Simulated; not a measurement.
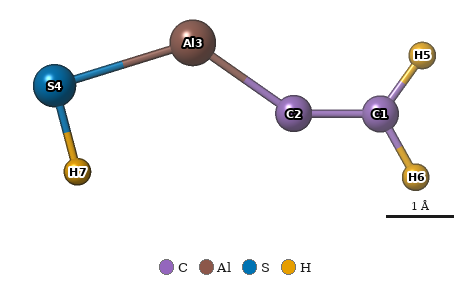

Figure 1. The input geometry (ball-and-stick view, seen on its broad side; atoms are numbered from 1 in the order of the input). Sticks mark near contacts.

**Single-point calculation, with input and output: C2H3AlS**

System: C2H3AlS.
Method: RKS PBE-D4/def2-TZVPP.

The geometry comes from this level: PBE0-D4/def2-TZVP.

The program's output:
```
Functional definition: PBE
  name "PBE"
  cite "Perdew, Burke & Ernzerhof, Phys. Rev. Lett. 77, 3865 (1996) doi:10.1103/PhysRevLett.77.3865"
  parent pbe
  parameter kappa = 0.804
  parameter beta = 0.06672455060314922
  exchange = pbe_x(kappa = kappa, mu = beta*pi^2/3)
  correlation = pbe_c(beta = beta)
1090 factors; their error is unknown
mean field evaluation 1: about -19523.9182 eV, gradient 7.9e1 eV
mean field evaluation 2: about -19326.5357 eV, gradient 1.9e2 eV
mean field evaluation 4: about -19535.9731 eV, gradient 4.5e1 eV
mean field evaluation 8: about -19543.5534 eV, gradient 9.7e-1 eV
mean field evaluation 16: about -19543.5403 eV, gradient 6.3e-3 eV
mean field -19543.54027167 eV, -718.2118578966 hartree, gradient 3.2e-5 eV, S^2 0.000000; 0 other end points of the search recorded, 0 dependent functions left out
reference -19543.54031009 eV, -718.2118593084 hartree; 22, 22 occupied and 166, 166 virtual orbitals, 1090 factors
Total energy: -19543.69507395 eV, -718.2175467753 hartree
```

This output came from the following input.

Input file:
```yaml
crystal:
  periodic: [false, false, false]
  atoms:
    - {symbol: C, position_ang: [-1.585029, -1.549399, -0.520454]}
    - {symbol: C, position_ang: [-0.568982, -0.722414, -0.473074]}
    - {symbol: Al, position_ang: [0.159182, 0.757438, 0.388450]}
    - {symbol: S, position_ang: [2.062890, 1.753717, -0.034300]}
    - {symbol: H, position_ang: [-2.457509, -1.517093, 0.130544]}
    - {symbol: H, position_ang: [-1.588659, -2.350773, -1.264532]}
    - {symbol: H, position_ang: [2.352765, 0.903615, -1.035046]}
basis:
  gaussian: {orbitals: def2-TZVPP}
hamiltonian: {xc: pbe, dispersion: d4}
```

Launch command:
```bash
dft run in.yaml --threads 2 --pin off --events-out ev --progress --plain --max-ram 4352MiB
```

Key numbers:

```tsv
quantity	value
outcome	converged
total energy	−19543.6951 eV
mean-field energy	−19543.5403 eV
dispersion energy	−0.1548 eV
SCF solution under orbital rotations	stable
hardware	2 threads of Arm Neoverse V1, 23 GiB of memory available, shared host
wall time	2.1 s (CPU time 4 s)
peak memory	0.2 GiB
```
